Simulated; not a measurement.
# SiO2 (101): surface energy and levels, part 2 of 3

This session takes SiO2 and sets out to cut the (101) surface, relax it and get its surface energy and levels.

DFT r2SCAN, scalar-relativistic, plane waves, PAW. The steps go on from the part before.

**4. All atoms of the slab relaxed**

input.yaml, as its differences from that of step 3:

```diff
@@ -50,8 +50,7 @@
   forces: true
-  stress: true
   eigenvalues: true
-  write_density: true
-  write_potential: true
-  elf: true
-  volumetric_format: npy
+relax:
+  adjacent_minimum: "off"
+  f_tol: 0.02
+  max_steps: 60
 efield:
```

The run is started by

```sh
> dft run input.yaml --threads 4 --pin off --max-ram 10240MiB --backend cpu --events-out ev --progress --plain --runs-dir out
```

Log:

```text
Warning: RAYON_NUM_THREADS=4 ignored (pool sized by the plan → 4); use --threads N
Engine: dft, aarch64-unknown-linux-gnu
Pseudopotentials: kind: paw
Pseudopotential: Si, paw, valence charge 4, recommended cutoff 500 eV (meta_gga), Si.paw
Pseudopotential: O, paw, valence charge 6, recommended cutoff 500 eV (meta_gga), O.paw
Functional definition: r2SCAN
  parameter k0 = 0.174
  parameter k1 = 0.065
  parameter a1 = 4.9479
  exchange = r2scan_x(k0 = k0, k1 = k1, a1 = a1)
  correlation = r2scan_c
Crystal: 34 atoms, lattice volume = 881.711 Å³
Basis set: ecut = 500 eV, 22355 PW (Γ), exchange–correlation on 144×216×768 points (64 copies of the dense FFT grid, shifted against one another)
Bands: 124, of which v1, the nominal top of the filled ones, is band 90 counted from 1 (89 counted from 0)
Symmetry: 1 space group operations
k-points: 14 of 24 (time reversal used)
Non-local potential: Si, projectors of the file, l = 0: 2, l = 1: 2, l = 2: 2
Non-local potential: O, projectors of the file, l = 0: 2, l = 1: 2, l = 2: 1
PAW form: soft (Blöchl's): semilocal exchange-correlation on the pseudo side does not see the compensation charge
PAW frozen core: Si, regenerated for the run's functional (the file was generated under x = pbe(κ = 0.804, μ = 0.2195149727645171), c = pbe(β = 0.06672455060314922))
PAW frozen core: O, regenerated for the run's functional (the file was generated under x = pbe(κ = 0.804, μ = 0.2195149727645171), c = pbe(β = 0.06672455060314922))
PAW one-centre angular grid: Si, 302 points (default); XC on 160 Gauss nodes
PAW one-centre angular grid: O, 302 points (default); XC on 160 Gauss nodes
Initial density: superposition of atomic densities (neutral atoms: chi_scale 0, normalization atom), corrected by the library's trained network
Initial wavefunctions: pseudopotential atomic-orbital guess
Functional: x = r2scan, c = r2scan; τ floored in thin density (d = 2e-4 eV/Å³)
SCF iter   1: F=—  HF=-20208.805623 eV  |F-HF|=—  |Δ(HF+E_count)|=         —  Δρ=8.74e-3  dr2=1.32e0  dr2_τ=2.91e0  ethr=1.77e-3  p=-0.000 e·Å  D=-2.93e-11 V/Å  ΔV_dip=0.00 eV  dr2_dipole=1.18e-3  V_vac-E_F(+/−)=4.82/4.82 eV  ⟨swp⟩=6.1  Hψ=8561  notcnv=0  defer=338
efield: sawtooth ramp at fractional position 0.9800 (placed from the atoms, in the widest stretch of the axis that holds none; the zero of the levels goes with the place), width 0.0400; the density the first Hamiltonian is built on has a dipole p = -0.000 e·Å; the dipole correction subtracts the counter field D = -2.93e-11 V/Å, which shifts the + side's vacuum level by +0.00 eV against the − side's; the planar-averaged density in the ramp window peaks in size at 1.4e-5 e/Å³
preconditioner: auto → LDOS  [metal: Δε(μ)=0.044 eV  Ē_g=12.993 eV  σ=0.050 eV  W_gap=0.45  n_scr=144 (ndim 8)  ℏωp=14.6 eV  f_vac=0.475  D(μ)=10.55/eV (n_scr^D=50)  β→1.0]
SCF iter   2: F=—  HF=-20209.643264 eV  |F-HF|=—  |Δ(HF+E_count)|=   8.38e-1  Δρ=5.49e-3  dr2=3.88e-1  dr2_τ=1.83e-2  ethr=7.36e-4  p=0.003 e·Å  D=5.40e-4 V/Å  ΔV_dip=-0.01 eV  dr2_dipole=2.72e-2  V_vac-E_F(+/−)=4.87/4.89 eV  ⟨swp⟩=3.0  Hψ=3370  notcnv=0  defer=363
SCF iter   3: F=—  HF=-20209.636575 eV  |F-HF|=—  |Δ(HF+E_count)|=   6.69e-3  Δρ=3.37e-3  dr2=1.19e-1  dr2_τ=3.55e-3  ethr=2.16e-4  p=0.001 e·Å  D=1.29e-4 V/Å  ΔV_dip=-0.00 eV  dr2_dipole=3.85e-4  V_vac-E_F(+/−)=4.90/4.90 eV  ⟨swp⟩=2.6  Hψ=2449  notcnv=0  defer=363
SCF iter   4: F=—  HF=-20209.624436 eV  |F-HF|=—  |Δ(HF+E_count)|=   1.21e-2  Δρ=2.39e-3  dr2=6.65e-2  dr2_τ=1.81e-3  ethr=6.59e-5  p=0.001 e·Å  D=1.12e-4 V/Å  ΔV_dip=-0.00 eV  dr2_dipole=9.96e-5  V_vac-E_F(+/−)=4.93/4.93 eV  ⟨swp⟩=2.1  Hψ=2439  notcnv=0  defer=363
SCF iter   5: F=—  HF=-20209.618119 eV  |F-HF|=—  |Δ(HF+E_count)|=   6.32e-3  Δρ=1.64e-3  dr2=3.45e-2  dr2_τ=7.85e-4  ethr=3.69e-5  p=0.001 e·Å  D=1.36e-4 V/Å  ΔV_dip=-0.00 eV  dr2_dipole=2.37e-5  V_vac-E_F(+/−)=4.95/4.96 eV  ⟨swp⟩=2.8  Hψ=2473  notcnv=0  defer=363
SCF iter   6: F=—  HF=-20209.615703 eV  |F-HF|=—  |Δ(HF+E_count)|=   2.42e-3  Δρ=1.13e-3  dr2=1.65e-2  dr2_τ=6.55e-4  ethr=1.92e-5  p=0.001 e·Å  D=1.86e-4 V/Å  ΔV_dip=-0.00 eV  dr2_dipole=2.30e-5  V_vac-E_F(+/−)=4.97/4.98 eV  ⟨swp⟩=2.5  Hψ=2363  notcnv=0  defer=363
SCF iter   7: F=—  HF=-20209.612936 eV  |F-HF|=—  |Δ(HF+E_count)|=   2.77e-3  Δρ=5.44e-4  dr2=5.65e-3  dr2_τ=1.44e-4  ethr=9.19e-6  p=0.001 e·Å  D=2.09e-4 V/Å  ΔV_dip=-0.01 eV  dr2_dipole=2.72e-5  V_vac-E_F(+/−)=4.98/4.99 eV  ⟨swp⟩=2.0  Hψ=2491  notcnv=0  defer=363
SCF iter   8: F=—  HF=-20209.612846 eV  |F-HF|=—  |Δ(HF+E_count)|=   8.99e-5  Δρ=3.91e-4  dr2=2.89e-3  dr2_τ=6.65e-5  ethr=3.14e-6  p=0.001 e·Å  D=1.93e-4 V/Å  ΔV_dip=-0.01 eV  dr2_dipole=9.70e-5  V_vac-E_F(+/−)=4.98/4.98 eV  ⟨swp⟩=2.0  Hψ=2633  notcnv=0  defer=363
SCF iter   9: F=—  HF=-20209.612505 eV  |F-HF|=—  |Δ(HF+E_count)|=   3.41e-4  Δρ=3.08e-4  dr2=1.38e-3  dr2_τ=2.80e-5  ethr=1.61e-6  p=0.001 e·Å  D=1.45e-4 V/Å  ΔV_dip=-0.00 eV  dr2_dipole=1.45e-5  V_vac-E_F(+/−)=4.97/4.97 eV  ⟨swp⟩=2.7  Hψ=2688  notcnv=0  defer=361
SCF iter  10: F=—  HF=-20209.612371 eV  |F-HF|=—  |Δ(HF+E_count)|=   1.34e-4  Δρ=2.18e-4  dr2=5.14e-4  dr2_τ=1.37e-5  ethr=7.65e-7  p=0.001 e·Å  D=1.23e-4 V/Å  ΔV_dip=-0.00 eV  dr2_dipole=7.61e-6  V_vac-E_F(+/−)=4.96/4.96 eV  ⟨swp⟩=2.8  Hψ=2519  notcnv=0  defer=361
SCF iter  11: F=—  HF=-20209.612456 eV  |F-HF|=—  |Δ(HF+E_count)|=   8.54e-5  Δρ=1.72e-4  dr2=2.31e-4  dr2_τ=1.57e-5  ethr=2.86e-7  p=0.001 e·Å  D=1.35e-4 V/Å  ΔV_dip=-0.00 eV  dr2_dipole=1.69e-7  V_vac-E_F(+/−)=4.95/4.95 eV  ⟨swp⟩=2.0  Hψ=2508  notcnv=0  defer=362
SCF iter  12: F=—  HF=-20209.612498 eV  |F-HF|=—  |Δ(HF+E_count)|=   4.14e-5  Δρ=7.67e-5  dr2=4.26e-5  dr2_τ=2.82e-6  ethr=1.28e-7  p=0.001 e·Å  D=1.41e-4 V/Å  ΔV_dip=-0.00 eV  dr2_dipole=1.36e-6  V_vac-E_F(+/−)=4.95/4.95 eV  ⟨swp⟩=2.0  Hψ=2466  notcnv=0  defer=362
SCF iter  13: F=—  HF=-20209.612521 eV  |F-HF|=—  |Δ(HF+E_count)|=   2.34e-5  Δρ=3.87e-5  dr2=1.52e-5  dr2_τ=5.11e-7  ethr=2.37e-8  p=0.001 e·Å  D=1.37e-4 V/Å  ΔV_dip=-0.00 eV  dr2_dipole=3.25e-6  V_vac-E_F(+/−)=4.95/4.95 eV  ⟨swp⟩=2.0  Hψ=2308  notcnv=0  defer=362
SCF iter  14: F=-20209.612530 eV  HF=-20209.612531 eV  |F-HF|=8.55e-7  |Δ(HF+E_count)|=   1.03e-5  Δρ=2.31e-5  dr2=4.87e-6  dr2_τ=3.20e-7  ethr=5.56e-9  p=0.001 e·Å  D=1.31e-4 V/Å  ΔV_dip=-0.00 eV  dr2_dipole=3.99e-7  V_vac-E_F(+/−)=4.95/4.95 eV  ⟨swp⟩=20.1  Hψ=12527  notcnv=0
SCF 1 converged in 14 iterations: F = -20209.612530 eV  dr2 = 4.87e-6
relax step   1: F+E_penalty+E_count = -20209.61253044 eV  Δ(F+E_penalty+E_count) = +0.000e0 eV  max|allowed force component| = 8.906e-1 eV/Å  Δτ_max = 0.0000 Å  (14 SCF iters, dr2 threshold 1.00e-5 eV, accepted)
[... from here on, the SCF cycles and remarks between the steps are left out ...]
relax step   2: F+E_penalty+E_count = -20209.67267180 eV  Δ(F+E_penalty+E_count) = -6.014e-2 eV  max|allowed force component| = 6.146e-1 eV/Å  Δτ_max = 0.0171 Å  (8 SCF iters, dr2 threshold 4.96e-5 eV, accepted)
relax step   3: F+E_penalty+E_count = -20209.79782491 eV  Δ(F+E_penalty+E_count) = -1.252e-1 eV  max|allowed force component| = 5.672e-1 eV/Å  Δτ_max = 0.1029 Å  (12 SCF iters, dr2 threshold 2.36e-5 eV, accepted)
relax step   4: F+E_penalty+E_count = -20209.93036980 eV  Δ(F+E_penalty+E_count) = -1.325e-1 eV  max|allowed force component| = 9.952e-1 eV/Å  Δτ_max = 0.1291 Å  (10 SCF iters, dr2 threshold 1.00e-4 eV, accepted)
relax step   5: F+E_penalty+E_count = -20210.11254319 eV  Δ(F+E_penalty+E_count) = -1.822e-1 eV  max|allowed force component| = 1.231e0 eV/Å  Δτ_max = 0.1280 Å  (8 SCF iters, dr2 threshold 1.00e-4 eV, accepted)
relax step   6: F+E_penalty+E_count = -20210.66395882 eV  Δ(F+E_penalty+E_count) = -5.514e-1 eV  max|allowed force component| = 9.828e-1 eV/Å  Δτ_max = 0.1995 Å  (8 SCF iters, dr2 threshold 1.00e-4 eV, accepted)
relax step   7: F+E_penalty+E_count = -20211.36174853 eV  Δ(F+E_penalty+E_count) = -6.978e-1 eV  max|allowed force component| = 8.767e-1 eV/Å  Δτ_max = 0.1966 Å  (6 SCF iters, dr2 threshold 1.00e-4 eV, accepted)
relax step   8: F+E_penalty+E_count = -20211.98009120 eV  Δ(F+E_penalty+E_count) = -6.183e-1 eV  max|allowed force component| = 6.640e-1 eV/Å  Δτ_max = 0.1956 Å  (6 SCF iters, dr2 threshold 1.00e-4 eV, accepted)
relax step   9: F+E_penalty+E_count = -20212.41116270 eV  Δ(F+E_penalty+E_count) = -4.311e-1 eV  max|allowed force component| = 4.615e-1 eV/Å  Δτ_max = 0.2000 Å  (7 SCF iters, dr2 threshold 1.00e-4 eV, accepted)
relax step  10: F+E_penalty+E_count = -20212.48864950 eV  Δ(F+E_penalty+E_count) = -7.749e-2 eV  max|allowed force component| = 7.138e-1 eV/Å  Δτ_max = 0.1422 Å  (6 SCF iters, dr2 threshold 1.00e-4 eV, accepted)
relax step  11: F+E_penalty+E_count = -20212.56091908 eV  Δ(F+E_penalty+E_count) = -7.227e-2 eV  max|allowed force component| = 2.113e-1 eV/Å  Δτ_max = 0.0562 Å  (6 SCF iters, dr2 threshold 1.00e-4 eV, accepted)
relax step  12: F+E_penalty+E_count = -20212.59898015 eV  Δ(F+E_penalty+E_count) = -3.806e-2 eV  max|allowed force component| = 2.612e-1 eV/Å  Δτ_max = 0.2000 Å  (7 SCF iters, dr2 threshold 3.91e-6 eV, accepted)
relax step  13: F+E_penalty+E_count = -20212.63294643 eV  Δ(F+E_penalty+E_count) = -3.397e-2 eV  max|allowed force component| = 1.247e-1 eV/Å  Δτ_max = 0.0806 Å  (7 SCF iters, dr2 threshold 5.98e-6 eV, accepted)
relax step  14: F+E_penalty+E_count = -20212.63632695 eV  Δ(F+E_penalty+E_count) = -3.381e-3 eV  max|allowed force component| = 1.597e-1 eV/Å  Δτ_max = 0.0723 Å  (7 SCF iters, dr2 threshold 3.55e-6 eV, accepted)
relax step  15: F+E_penalty+E_count = -20212.64046723 eV  Δ(F+E_penalty+E_count) = -4.140e-3 eV  max|allowed force component| = 3.513e-2 eV/Å  Δτ_max = 0.0329 Å  (6 SCF iters, dr2 threshold 5.82e-6 eV, accepted)
relax step  16: F+E_penalty+E_count = -20212.64151156 eV  Δ(F+E_penalty+E_count) = -1.044e-3 eV  max|allowed force component| = 1.911e-2 eV/Å  Δτ_max = 0.0132 Å  (7 SCF iters, accepted)
iter 1 solved again at ethr=2.79e-11 eV; its pass at ethr=3.10e-3 eV (dr2=5.02e-8 eV) is discarded
SCF iter   1: F=—  HF=-20212.641512 eV  |F-HF|=—  |Δ(HF+E_count)|=         —  Δρ=2.95e-6  dr2=5.01e-8  dr2_τ=3.25e-9  ethr=2.79e-11  p=0.000 e·Å  D=9.71e-6 V/Å  ΔV_dip=-0.00 eV  dr2_dipole=2.93e-13  V_vac-E_F(+/−)=4.35/4.35 eV  ⟨swp⟩=1.0  Hψ=4742  notcnv=0
efield: sawtooth ramp at fractional position 0.9800 (kept from the solve that this one continues, or follows in the run), width 0.0400; the density the first Hamiltonian is built on has a dipole p = 0.000 e·Å; the dipole correction subtracts the counter field D = 9.71e-6 V/Å, which shifts the + side's vacuum level by -0.00 eV against the − side's; the planar-averaged density in the ramp window peaks in size at 1.8e-7 e/Å³
preconditioner: auto → Resta (q_TF=auto, 2.094 Å⁻¹)  ε∞=2.0  [insulator: Δε(μ)=3.696 eV  Ē_g=16.615 eV  σ=0.050 eV  W_gap=1.00  n_scr=144 (ndim 8)  ℏωp=16.8 eV  f_vac=0.499  D(μ)=0.00/eV (n_scr^D=0)  ε∞_Penn≈2.0  vacuum switching on, ρ_ref=2.0e-2 e/Å³]
SCF iter   2: F=-20212.641512 eV  HF=-20212.641512 eV  |F-HF|=4.11e-10  |Δ(HF+E_count)|=   1.36e-8  Δρ=1.21e-6  dr2=8.85e-9  dr2_τ=3.68e-10  ethr=2.78e-11  p=0.000 e·Å  D=9.61e-6 V/Å  ΔV_dip=-0.00 eV  dr2_dipole=6.65e-15  V_vac-E_F(+/−)=4.35/4.35 eV  ⟨swp⟩=6.9  Hψ=7520  notcnv=0
SCF 17 converged in 2 iterations: F = -20212.641512 eV  dr2 = 8.85e-9
SCF converged after 2 iterations
Free energy (F): -20212.641512 eV
Harris-Foulkes:  -20212.641512 eV  (|F-HF|=4.11e-10)
Internal energy: -20212.641512 eV  (E = F + TS)
E sigma→0 (E₀):  -20212.641512 eV
Fermi energy:    0.635842 eV
Dipole field:    D = 0.000010 V/Å  (p = 0.000047 e·Å, saw-weighted, corrected)
Work function:   Φ+ = 4.3522 eV   Φ− = 4.3525 eV
Levels:          The Fermi level and band energies are counted from a zero that moves with the ramp; work functions are not
--- Per-component energies (eV) ---
  E_band       = -1766.782717
  E_kinetic    = 4484.505416
  E_local      = -114497.160640  (includes V_loc(G=0)·N_el)
  E_nonlocal   = 1318.806909
  E_hartree    = 55285.978729
  E_xc         = -2247.741726
  E_vxc        = -2957.551261  (∫ρ·V_xc dr)
  E_paw        = -9776.424446  (= ΣΔE_a)
  E_vpaw       = -872.893145  (= ΣTr[D̂ρ^β])
  E_aug_tail   = 0.023251  (compensation charges beyond the density's cutoff)
  E_vtau       = 185.531342  (kinetic-family band-sum trace: ∫τ·v_τ [+ j·A + Jᵃ·Aᵃ] dr)
  E_efield     = 0.000000  (sawtooth field / dipole correction)
  E_vefield    = 0.000000  (∫n·V_field dr)
  E_ewald      = 45220.990892
  E_core_change = -1.619896  (= ΣΔE_core)
  E_smearing   = -0.000000  (= −TS)
  E_closure    = 0.000000  (closes the sum)
  Σ components = -20212.641512   (vs F -20212.641512, Δ=0.00e0)
--- Forces (eV/Å), atoms counted from 1 ---
  atom   1  Si    -0.00196893     0.01681455     0.01833621
  atom   2  O     -0.00012495    -0.01335663     0.00087867
  atom   3  O      0.00123297    -0.00125161     0.00182961
  atom   4  Si     0.00035118    -0.00693842    -0.00167112
  atom   5  O      0.00155947     0.00090771    -0.00571420
  atom   6  O      0.00353094    -0.01134741    -0.01104414
  atom   7  Si    -0.00518164     0.01041402    -0.01598838
  atom   8  O      0.00219569     0.00348601     0.00589955
  atom   9  O      0.00034246     0.00478098     0.01338692
  atom  10  Si     0.00058278     0.00005880    -0.00522311
  atom  11  O     -0.00063929     0.00026563    -0.00650909
  atom  12  O     -0.00828619    -0.00445341    -0.00842900
  atom  13  Si    -0.00418953     0.00485093     0.00321356
  atom  14  O      0.00496903    -0.00635581     0.00364735
  atom  15  O      0.00004338     0.00150748     0.00230125
  atom  16  Si     0.00222504    -0.00255791    -0.00331860
  atom  17  O      0.00336534    -0.00158765    -0.00124326
  atom  18  O      0.00331358     0.00157396     0.00132692
  atom  19  Si     0.00238281     0.00255569     0.00321459
  atom  20  O      0.00008626    -0.00147648    -0.00216946
  atom  21  O      0.00497240     0.00640552    -0.00356676
  atom  22  Si    -0.00423480    -0.00486244    -0.00343170
  atom  23  O     -0.00828305     0.00443227     0.00855926
  atom  24  O     -0.00067251    -0.00028580     0.00660433
  atom  25  Si     0.00046823    -0.00006185     0.00517550
  atom  26  O      0.00025287    -0.00465153    -0.01331032
  atom  27  O      0.00234123    -0.00342764    -0.00562560
  atom  28  Si    -0.00526660    -0.01045283     0.01615352
  atom  29  O      0.00384062     0.01135417     0.01164302
  atom  30  O      0.00172916    -0.00088055     0.00580923
  atom  31  Si    -0.00013057     0.00667863     0.00092924
  atom  32  O      0.00145647     0.00134232    -0.00176102
  atom  33  O     -0.00007801     0.01326606    -0.00079996
  atom  34  Si    -0.00222512    -0.01675198    -0.01910403
  max |Σ_I F_I| component: 3.93e-5 eV/Å
--- Band table (eV; the first three rows and the last of 14) ---
  k-point 0: bands = ["-23.1589", "-23.0884", "-22.7930", "-22.6426", "-22.2085", "-22.1922", "-22.0089", "-21.9038", "-21.7180", "-21.5859", "-21.5268", "-21.4772", "-21.2691", "-21.2681", "-21.1735", "-21.1658", "-21.0967", "-21.0835", "-21.0110", "-20.9542", "-20.9083", "-20.9030", "-11.7057", "-11.6943", "-11.2683", "-11.1944", "-10.7930", "-10.2646", "-9.8477", "-9.7453", "-9.2325", "-8.9373", "-8.4552", "-8.3093", "-8.2329", "-8.1816", "-8.1391", "-8.1065", "-8.1046", "-8.0270", "-7.8541", "-7.7536", "-7.4212", "-7.4173", "-7.0371", "-7.0367", "-6.2457", "-6.1732", "-5.9760", "-5.9578", "-5.8729", "-5.8170", "-5.6394", "-5.4983", "-5.4792", "-5.3905", "-5.3849", "-5.2062", "-5.2027", "-5.0949", "-5.0059", "-4.8535", "-4.8082", "-4.6638", "-4.6192", "-4.6141", "-4.3206", "-4.3066", "-4.1681", "-4.1494", "-4.1397", "-4.0935", "-3.9174", "-3.9058", "-3.8773", "-3.8060", "-3.7577", "-3.6447", "-3.5933", "-3.5695", "-3.4854", "-3.4645", "-3.4052", "-3.1993", "-3.1918", "-3.0900", "-2.9188", "-2.8736", "-1.3988", "-1.3608", "2.8615", "2.8622", "4.0597", "4.4647", "4.6139", "4.8112", "5.0229", "5.2232", "5.4281", "5.8348", "6.2717", "6.5047", "6.7257", "6.9624", "6.9896", "7.1739", "7.2527", "7.3670", "7.4385", "7.4775", "7.6398", "7.6770", "7.8030", "7.8609", "7.8795", "7.9377", "7.9971", "8.0804", "8.2555", "8.3413", "8.5343", "8.6280", "8.6511", "8.6869"]
[... 3 lines left out ...]
--- Relaxed structure (16 steps of the walk, 16 accepted, 0 SCFs on fresh bases) ---
  F+E_penalty+E_count = -20212.64151156 eV   max|allowed force component| = 1.911e-2 eV/Å
  atoms:
    - { symbol: Si, position: [0.8732166136966706, 0.2369975364064395, 0.3007023391231436] }
    - { symbol: O, position: [0.1817145888182444, 0.7566349509316717, 0.3029444498375959] }
    - { symbol: O, position: [0.977747238133738, 0.04914683761657646, 0.3033563286340706] }
    - { symbol: Si, position: [0.19075618184215523, 0.5412274644667512, 0.31624339806293245] }
    - { symbol: O, position: [0.5276648909001806, 0.1324322582895762, 0.29245858783511697] }
    - { symbol: O, position: [-0.07822448602991061, 0.38852345002002564, 0.3500786910385804] }
    - { symbol: Si, position: [0.24535804955758195, 0.9816200273976277, 0.3205541575515927] }
    - { symbol: O, position: [0.4805201586144621, 0.5686694080713771, 0.35048950573761567] }
    - { symbol: O, position: [0.2653543115265174, 0.994704881326024, 0.3826479843474423] }
    - { symbol: Si, position: [0.5370873386489989, 0.5822378688555208, 0.4130452134260819] }
    - { symbol: O, position: [0.9518605585718337, 0.1692934629475706, 0.43402819634937007] }
    - { symbol: O, position: [0.6548825076222083, 0.41866277582763306, 0.4366701755805968] }
    - { symbol: Si, position: [0.05167966909064414, 0.9812101103000588, 0.43163470386780733] }
    - { symbol: O, position: [0.22909657758565846, 0.5519605586122873, 0.4403241735731819] }
    - { symbol: O, position: [0.7642990236859531, 0.7937926098948858, 0.4251214634945753] }
    - { symbol: Si, position: [0.9398817095844147, 0.37341419779292784, 0.4555309772911345] }
    - { symbol: O, position: [0.22960834065493163, -0.03387926190595465, 0.48227464600452075] }
    - { symbol: O, position: [0.9259062955961999, 0.358707333742681, 0.5177250427261202] }
    - { symbol: Si, position: [0.2288811148355796, 0.9514126427659062, 0.544468614188967] }
    - { symbol: O, position: [0.6329200621592089, 0.5310332278213633, 0.5748773121439219] }
    - { symbol: O, position: [0.339549615069123, 0.7728652328578594, 0.559674593383664] }
    - { symbol: Si, position: [0.7328871580337322, 0.343616555246073, 0.5683650901095726] }
    - { symbol: O, position: [0.8986343181701081, 0.9061644586707016, 0.563329636393107] }
    - { symbol: O, position: [0.44498641176181336, 0.15553190208669918, 0.5659711248498184] }
    - { symbol: Si, position: [0.6172629510524922, 0.7425880906869011, 0.5869538429099803] }
    - { symbol: O, position: [0.9330660521491088, 0.33012122068171096, 0.6173520107176086] }
    - { symbol: O, position: [0.5742623413044357, 0.7561575536922452, 0.6495092936992001] }
    - { symbol: Si, position: [0.9261546233958561, 0.34321067016258633, 0.6794457987763172] }
    - { symbol: O, position: [0.19566790846457283, 0.936306615751949, 0.6499231835860911] }
    - { symbol: O, position: [0.05764380805939543, 0.19239622541302692, 0.707542181915884] }
    - { symbol: Si, position: [0.3119544016797656, 0.7836046143656799, 0.6837582363484431] }
    - { symbol: O, position: [0.5910146063959523, 0.27568501676734514, 0.6966435690381633] }
    - { symbol: O, position: [0.08749818248972299, 0.568196205328422, 0.6970555300039131] }
    - { symbol: Si, position: [0.298635895278652, 0.08783319110785166, 0.6992999474538688] }
```

It took 28 min on 4 threads of Arm Neoverse V2, shared host; peak memory 4.4 GiB.

Step by step:

| step | E - E(step 1) (eV/cell) | largest force component (eV/Å) |
| --- | --- | --- |
| 1 | 0.0000 | 0.8906 |
| 2 | -0.0601 | 0.6146 |
| 3 | -0.1853 | 0.5672 |
| 4 | -0.3178 | 0.9952 |
| 5 | -0.5000 | 1.2306 |
| 6 | -1.0514 | 0.9828 |
| 7 | -1.7492 | 0.8767 |
| 8 | -2.3676 | 0.6640 |
| 9 | -2.7986 | 0.4615 |
| 10 | -2.8761 | 0.7138 |
| 11 | -2.9484 | 0.2113 |
| 12 | -2.9865 | 0.2612 |
| 13 | -3.0204 | 0.1247 |
| 14 | -3.0238 | 0.1597 |
| 15 | -3.0279 | 0.0351 |
| 16 | -3.0290 | 0.0191 |

Step 1 is the start.

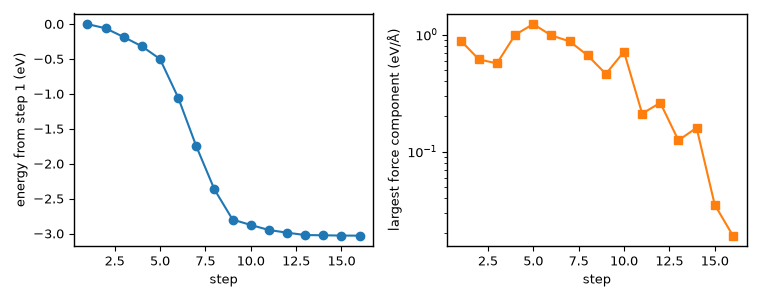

Energy and largest force along the relaxation.

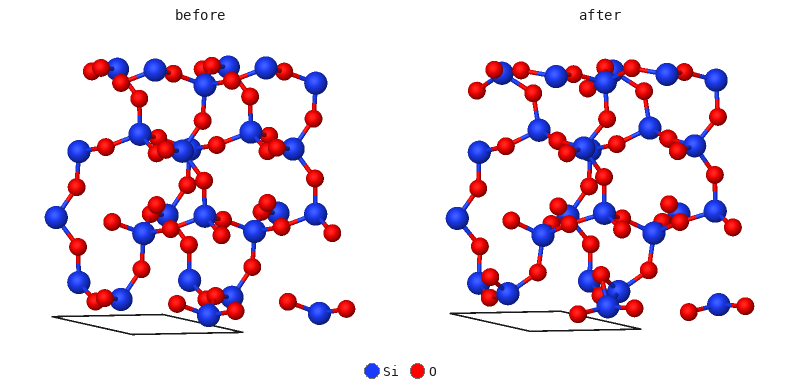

The structure before (left) and after (right) the relaxation, drawn at the same scale.

This gives gap on the mesh 3.70 eV; ionisation potential 6.20 eV; electron affinity 2.50 eV.

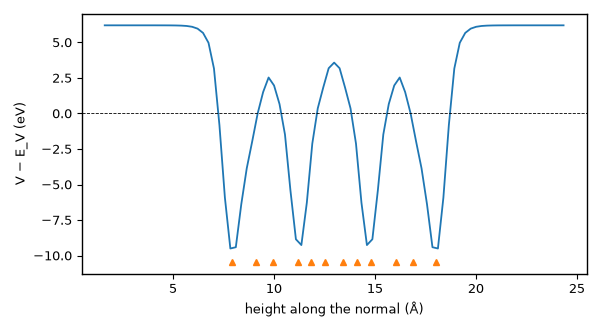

Plane-averaged electrostatic potential energy of an electron across the slab, counted from the valence-band top; triangles mark the atomic planes. The flat parts are the vacuum levels.

[end of part 2 of 3]
